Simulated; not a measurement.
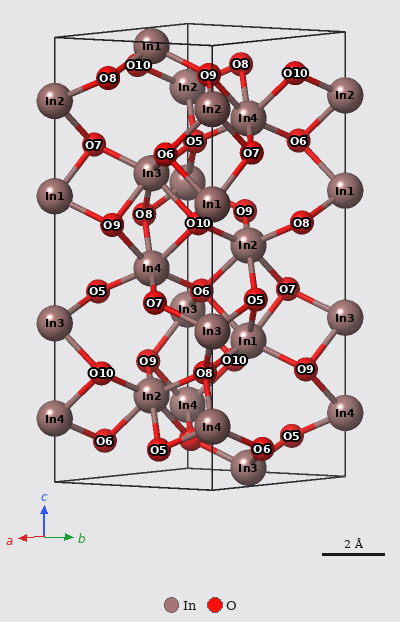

**Figure 1.** The starting structure (ball-and-stick view of the cell 3 times as large as that of the calculation, set on its symmetry axes, seen at an oblique angle; atoms are numbered from 1 in the order of the input). An atom can appear more than once, as a periodic image.

## Run report: In2O3, geometry relaxation (part 1 of 2)

In2O3 (R-3c, 10 atoms in the cell), computed with DFT, PBEsol, plane waves, PAW, no spin polarisation.

The structure derives from a Materials Project entry. Figures and captions count atoms from 1; the log counts them from 0 in places.

### Input
```yaml
crystal:
  lattice:
    - [2.7581043173, 1.59239227, 4.8636867567]
    - [-2.7581043173, 1.59239227, 4.8636867567]
    - [0.0, -3.18478454, 4.8636867567]
  atoms:
    - { symbol: In, position: [0.642884, 0.642884, 0.642884] }
    - { symbol: In, position: [0.857116, 0.857116, 0.857116] }
    - { symbol: In, position: [0.357116, 0.357116, 0.357116] }
    - { symbol: In, position: [0.142884, 0.142884, 0.142884] }
    - { symbol: O, position: [0.0464953, 0.75, 0.4535047] }
    - { symbol: O, position: [0.75, 0.4535047, 0.0464953] }
    - { symbol: O, position: [0.4535047, 0.0464953, 0.75] }
    - { symbol: O, position: [0.9535047, 0.25, 0.5464953] }
    - { symbol: O, position: [0.5464953, 0.9535047, 0.25] }
    - { symbol: O, position: [0.25, 0.5464953, 0.9535047] }
basis:
  ecutwfc: 420
  xc_grid: 2
kpoints:
  mp_grid: { grid: [5, 5, 5] }
hamiltonian:
  xc: pbesol
scf:
  occupations: { method: gaussian, width: 0.02 }
output:
  forces: true
  eigenvalues: true
  stress: true
relax:
  adjacent_minimum: "off"
  f_tol: 0.005
  max_steps: 80
  cell: { stress_tol: 0.05 }
```

Launch command:
```bash
dft run input.yaml --threads 8 --pin off --max-ram 16384MiB --backend cpu --events-out ev --progress --plain --runs-dir out
```

### The program's output
```
The last accepted step is kept in [file] (removed where the run ends without a failure and the disk answers)
Engine: dft, aarch64-unknown-linux-gnu
Pseudopotentials: kind: paw
Pseudopotential: In, paw, valence charge 13, recommended cutoff 420 eV (normal), In.paw
Pseudopotential: O, paw, valence charge 6, recommended cutoff 420 eV (normal), O.paw
Functional definition: PBEsol
  exchange = pbesol_x
  correlation = pbesol_c
Crystal: 10 atoms, lattice volume = 128.167 Å³
Basis set: ecut = 420 eV, 2519 PW (Γ), exchange–correlation on 80×80×80 points (8 copies of the dense FFT grid, shifted against one another)
Bands: 54, of which v1, the nominal top of the filled ones, is band 44 counted from 1 (43 counted from 0)
Symmetry: 12 space group operations
Space group: R-3c (ITA 167), of the structure as read, at distance tolerance 5.0e-5 Å
k-points: 19 of 125
Non-local potential: In, projectors of the file, l = 0: 2, l = 1: 2, l = 2: 2, l = 3: 2
Non-local potential: O, projectors of the file, l = 0: 2, l = 1: 2, l = 2: 1
PAW form: soft (Blöchl's): semilocal exchange-correlation on the pseudo side does not see the compensation charge
PAW frozen core: In, regenerated for the run's functional, and the local potential with it (the file was generated under x = pbe(κ = 0.804, μ = 0.2195149727645171), c = pbe(β = 0.06672455060314922))
PAW frozen core: O, regenerated for the run's functional, and the local potential with it (the file was generated under x = pbe(κ = 0.804, μ = 0.2195149727645171), c = pbe(β = 0.06672455060314922))
PAW one-centre angular grid: In, 590 points (default); XC on 64 Gauss nodes
PAW one-centre angular grid: O, 110 points (default); XC on 64 Gauss nodes
Initial density: superposition of atomic densities (neutral atoms: chi_scale 0, normalization atom), corrected by the library's trained network
Initial wavefunctions: pseudopotential atomic-orbital guess
Functional: x = pbesol(κ = 0.804, μ = 0.12345679012345678), c = pbesol(β = 0.046)
SCF iter   1: F=—  HF=-25467.659424 eV  |F-HF|=—  |Δ(HF+E_count)|=         —  Δρ=1.67e-2  dr2=2.91e-1  ethr=1.77e-3  ⟨swp⟩=6.4  Hψ=4223  notcnv=0
preconditioner: auto → Resta (q_TF=auto, 2.563 Å⁻¹)  ε∞=4.7  [insulator: Δε(μ)=0.931 eV  Ē_g=16.077 eV  σ=0.020 eV  W_gap=1.00  n_scr=32 (ndim 8)  ℏωp=30.8 eV  f_vac=0.023  D(μ)=0.00/eV (n_scr^D=0)  ε∞_Penn≈4.7]
SCF iter   2: F=—  HF=-25467.581111 eV  |F-HF|=—  |Δ(HF+E_count)|=   7.83e-2  Δρ=3.09e-3  dr2=5.90e-3  ethr=3.31e-4  ⟨swp⟩=2.1  Hψ=1597  notcnv=0  defer=95
SCF iter   3: F=—  HF=-25467.579684 eV  |F-HF|=—  |Δ(HF+E_count)|=   1.43e-3  Δρ=1.22e-3  dr2=1.29e-3  ethr=6.70e-6  ⟨swp⟩=2.2  Hψ=1714  notcnv=0  defer=95
SCF iter   4: F=—  HF=-25467.579592 eV  |F-HF|=—  |Δ(HF+E_count)|=   9.26e-5  Δρ=3.90e-4  dr2=1.63e-4  ethr=1.47e-6  ⟨swp⟩=2.0  Hψ=1311  notcnv=0  defer=95
SCF iter   5: F=—  HF=-25467.579610 eV  |F-HF|=—  |Δ(HF+E_count)|=   1.77e-5  Δρ=5.78e-5  dr2=6.57e-6  ethr=1.85e-7  ⟨swp⟩=2.0  Hψ=1697  notcnv=0  defer=95
SCF iter   6: F=—  HF=-25467.579623 eV  |F-HF|=—  |Δ(HF+E_count)|=   1.31e-5  Δρ=8.26e-6  dr2=1.34e-7  ethr=7.47e-9  ⟨swp⟩=2.2  Hψ=1376  notcnv=0  defer=95
SCF iter   7: F=-25467.579623 eV  HF=-25467.579623 eV  |F-HF|=4.60e-9  |Δ(HF+E_count)|=   1.04e-7  Δρ=1.92e-6  dr2=6.58e-9  ethr=1.14e-10  ⟨swp⟩=9.7  Hψ=4187  notcnv=0
SCF 1 converged in 7 iterations: F = -25467.579623 eV  dr2 = 6.58e-9
  greatest PAW one-centre occupation: 0.990 electrons in one spin orbital (limit 2), on the In atom at site 3 (counted from 0), in its partial waves of l = 2
relax step   1: F+E_penalty+E_count = -25467.57962277 eV  Δ(F+E_penalty+E_count) = +0.000e0 eV  max|allowed force component| = 3.096e-2 eV/Å  Δτ_max = 0.0000 Å  P = -0.772 GPa  Ω = 128.167 Å³  (7 SCF iters, dr2 threshold 1.00e-7 eV, accepted)
Crystal: 10 atoms, lattice volume = 127.444 Å³
Basis set: ecut = 420 eV, 2489 PW (Γ), exchange–correlation on 80×80×80 points (8 copies of the dense FFT grid, shifted against one another)
Initial density: handed on by an earlier stage of this run
Initial wavefunctions: those handed on with the density
iter 1 solved again at ethr=1.45e-6 eV; its pass at ethr=3.10e-3 eV (dr2=1.28e-3 eV) is discarded
SCF iter   1: F=—  HF=-25467.585315 eV  |F-HF|=—  |Δ(HF+E_count)|=         —  Δρ=1.26e-3  dr2=1.24e-3  ethr=1.45e-6  ⟨swp⟩=3.0  Hψ=4966  notcnv=0
preconditioner: auto → Resta (q_TF=auto, 2.565 Å⁻¹)  ε∞=4.7  [insulator: Δε(μ)=1.116 eV  Ē_g=16.147 eV  σ=0.020 eV  W_gap=1.00  n_scr=32 (ndim 8)  ℏωp=30.9 eV  f_vac=0.016  D(μ)=0.00/eV (n_scr^D=0)  ε∞_Penn≈4.7]
SCF iter   2: F=—  HF=-25467.584914 eV  |F-HF|=—  |Δ(HF+E_count)|=   4.00e-4  Δρ=5.15e-4  dr2=1.95e-4  ethr=1.41e-6  ⟨swp⟩=2.9  Hψ=2108  notcnv=0
SCF iter   3: F=—  HF=-25467.584861 eV  |F-HF|=—  |Δ(HF+E_count)|=   5.35e-5  Δρ=1.48e-4  dr2=3.15e-5  ethr=2.22e-7  ⟨swp⟩=2.0  Hψ=1406  notcnv=0
SCF iter   4: F=—  HF=-25467.584859 eV  |F-HF|=—  |Δ(HF+E_count)|=   2.23e-6  Δρ=5.75e-5  dr2=6.15e-6  ethr=3.58e-8  ⟨swp⟩=2.0  Hψ=1310  notcnv=0
SCF iter   5: F=-25467.584859 eV  HF=-25467.584859 eV  |F-HF|=1.52e-7  |Δ(HF+E_count)|=   3.91e-7  Δρ=1.34e-5  dr2=3.31e-7  ethr=1.14e-9  ⟨swp⟩=2.5  Hψ=3887  notcnv=0
SCF 2 converged in 5 iterations: F = -25467.584859 eV  dr2 = 3.31e-7
relax step   2: F+E_penalty+E_count = -25467.58485926 eV  Δ(F+E_penalty+E_count) = -5.236e-3 eV  max|allowed force component| = 1.304e-2 eV/Å  Δτ_max = 0.0057 Å  P = +0.105 GPa  Ω = 127.444 Å³  energy of the carried Pulay correction = +3.243e-3 eV  (5 SCF iters, dr2 threshold 1.00e-6 eV, accepted)
Crystal: 10 atoms, lattice volume = 127.533 Å³
iter 1 solved again at ethr=4.39e-8 eV; its pass at ethr=3.10e-3 eV (dr2=3.87e-5 eV) is discarded
SCF iter   1: F=—  HF=-25467.584547 eV  |F-HF|=—  |Δ(HF+E_count)|=         —  Δρ=2.37e-4  dr2=3.81e-5  ethr=4.39e-8  ⟨swp⟩=2.3  Hψ=3949  notcnv=0
preconditioner: auto → Resta (q_TF=auto, 2.565 Å⁻¹)  ε∞=4.7  [insulator: Δε(μ)=1.111 eV  Ē_g=16.140 eV  σ=0.020 eV  W_gap=1.00  n_scr=32 (ndim 8)  ℏωp=30.8 eV  f_vac=0.017  D(μ)=0.00/eV (n_scr^D=0)  ε∞_Penn≈4.7]
SCF iter   2: F=—  HF=-25467.584536 eV  |F-HF|=—  |Δ(HF+E_count)|=   1.07e-5  Δρ=1.02e-4  dr2=5.90e-6  ethr=4.33e-8  ⟨swp⟩=2.0  Hψ=1406  notcnv=0
SCF iter   3: F=—  HF=-25467.584535 eV  |F-HF|=—  |Δ(HF+E_count)|=   1.77e-6  Δρ=2.18e-5  dr2=5.12e-7  ethr=6.70e-9  ⟨swp⟩=2.0  Hψ=1412  notcnv=0
SCF iter   4: F=—  HF=-25467.584535 eV  |F-HF|=—  |Δ(HF+E_count)|=   3.61e-8  Δρ=1.08e-5  dr2=1.28e-7  ethr=5.82e-10  ⟨swp⟩=2.0  Hψ=1651  notcnv=0
SCF iter   5: F=-25467.584535 eV  HF=-25467.584535 eV  |F-HF|=6.51e-10  |Δ(HF+E_count)|=   2.60e-8  Δρ=1.84e-6  dr2=7.43e-9  ethr=4.57e-11  ⟨swp⟩=4.5  Hψ=3288  notcnv=0
SCF 3 converged in 5 iterations: F = -25467.584535 eV  dr2 = 7.43e-9
  greatest PAW one-centre occupation: 0.990 electrons in one spin orbital (limit 2), on the In atom at site 2 (counted from 0), in its partial waves of l = 2
relax step   3: F+E_penalty+E_count = -25467.58453456 eV  Δ(F+E_penalty+E_count) = +3.247e-4 eV  max|allowed force component| = 3.878e-3 eV/Å  Δτ_max = 0.0013 Å  P = -0.002 GPa  Ω = 127.533 Å³  energy of the carried Pulay correction = +2.845e-3 eV  (5 SCF iters, dr2 threshold 4.02e-8 eV, accepted)
Initial wavefunctions: pseudopotential atomic-orbital guess (no wavefunctions were taken with the density)
iter 1 solved again at ethr=1.00e-8 eV; its pass at ethr=3.10e-3 eV (dr2=8.81e-6 eV) is discarded
SCF iter   1: F=—  HF=-25467.581612 eV  |F-HF|=—  |Δ(HF+E_count)|=         —  Δρ=4.90e-5  dr2=4.58e-7  ethr=1.00e-8  ⟨swp⟩=3.9  Hψ=7389  notcnv=0
SCF iter   2: F=—  HF=-25467.581618 eV  |F-HF|=—  |Δ(HF+E_count)|=   5.58e-6  Δρ=2.36e-5  dr2=1.23e-7  ethr=5.20e-10  ⟨swp⟩=2.0  Hψ=1854  notcnv=0
SCF iter   3: F=—  HF=-25467.581618 eV  |F-HF|=—  |Δ(HF+E_count)|=   1.43e-7  Δρ=8.35e-6  dr2=1.27e-8  ethr=1.40e-10  ⟨swp⟩=2.2  Hψ=1323  notcnv=0
SCF iter   4: F=—  HF=-25467.581618 eV  |F-HF|=—  |Δ(HF+E_count)|=   1.88e-8  Δρ=4.17e-7  dr2=2.37e-10  ethr=1.44e-11  ⟨swp⟩=2.0  Hψ=1862  notcnv=0
SCF iter   5: F=-25467.581618 eV  HF=-25467.581618 eV  |F-HF|=7.28e-12  |Δ(HF+E_count)|=  8.00e-11  Δρ=1.12e-7  dr2=3.16e-11  ethr=1.00e-12  ⟨swp⟩=4.0  Hψ=3112  notcnv=0
SCF 4 converged in 5 iterations: F = -25467.581618 eV  dr2 = 3.16e-11
relax step   4: F+E_penalty+E_count = -25467.58161808 eV  Δ(F+E_penalty+E_count) = +2.916e-3 eV  max|allowed force component| = 4.056e-3 eV/Å  Δτ_max = 0.0000 Å  P = -0.034 GPa  Ω = 127.533 Å³  stress off target by 4.94e-2 GPa  SCF on the basis re-selected at this cell (its energy is not comparable with the rows above)  (5 SCF iters)
```

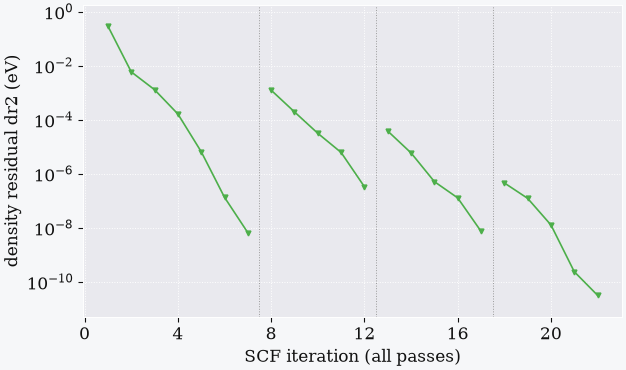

**Figure 2.** Convergence of the self-consistent field: density residual dr2 against the SCF iteration. The dotted lines part the SCF passes of the relaxation: geometry steps, rejected trials and re-solves on a re-selected basis. The passes take 7, 5, 5 and 5 iterations.

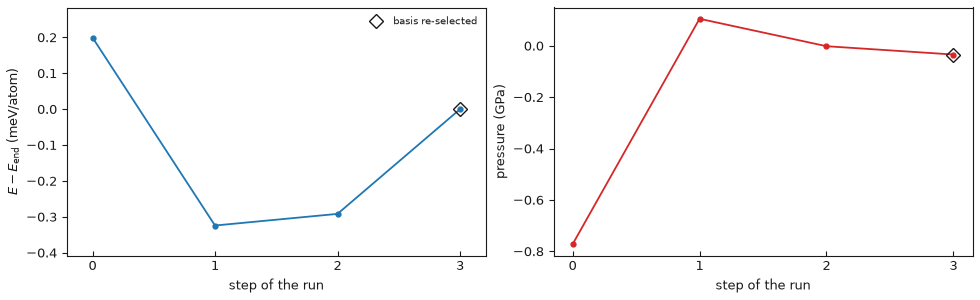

**Figure 3.** Progress of the relaxation, step by step (the first geometry is step 0 here and step 1 in the log). The energy falls by 0.5 meV per atom in 2 geometry steps. The largest force component goes from 0.031 to 0.0041 eV/Å. The pressure goes from −0.77 to −0.03 GPa. The largest moves relative to the cell, 0.005 Å, are those of In1, In2, In3 and In4. By element the largest moves are In 0.005 Å, O 0.003 Å. Cell: a = b 5.516 → 5.513 Å (−0.1 %), c 14.591 → 14.535 Å (−0.4 %). Volume −0.5 %. Among the contacts that change: In1–O5 2.262 → 2.258 Å. The space group stays R-3c (No. 167). A last SCF at the same geometry on a re-selected plane-wave basis shifts the energy by +0.3 meV per atom. (Atoms are counted from 1 in the order of the input.)

```
basis re-selected at this cell: Δ(F+E_penalty+E_count) = +2.916e-3 eV, ΔP = -0.032 GPa vs the last step (what re-selecting the basis moved, of the pressure what is left beyond the Pulay correction that the steps carried, after the strain that the cell walked since its last selection, with what the two solves' SCF thresholds leave and, on support functions, any second-order correction that the steps lacked; it is no measure of the basis error at this ecutwfc). This SCF's stress stands 4.94e-2 GPa from its target on what of the cell is left free (relax.cell.stress_tol is 5.00e-2 GPa) and its largest allowed force component is 4.06e-3 eV/Å (relax.f_tol is 5.00e-3 eV/Å): within both
SCF converged after 5 iterations
Free energy (F): -25467.581618 eV
Harris-Foulkes:  -25467.581618 eV  (|F-HF|=7.28e-12)
Internal energy: -25467.581618 eV  (E = F + TS)
E sigma→0 (E₀):  -25467.581618 eV
Fermi energy:    9.236499 eV
```

Timing: the run behind this (10 atoms in its input) took 5.4 s (wall time) on 8 threads of Arm Neoverse V1, with a peak memory of 0.68 GiB. The host was shared, so the time is rough. The program was a development build.
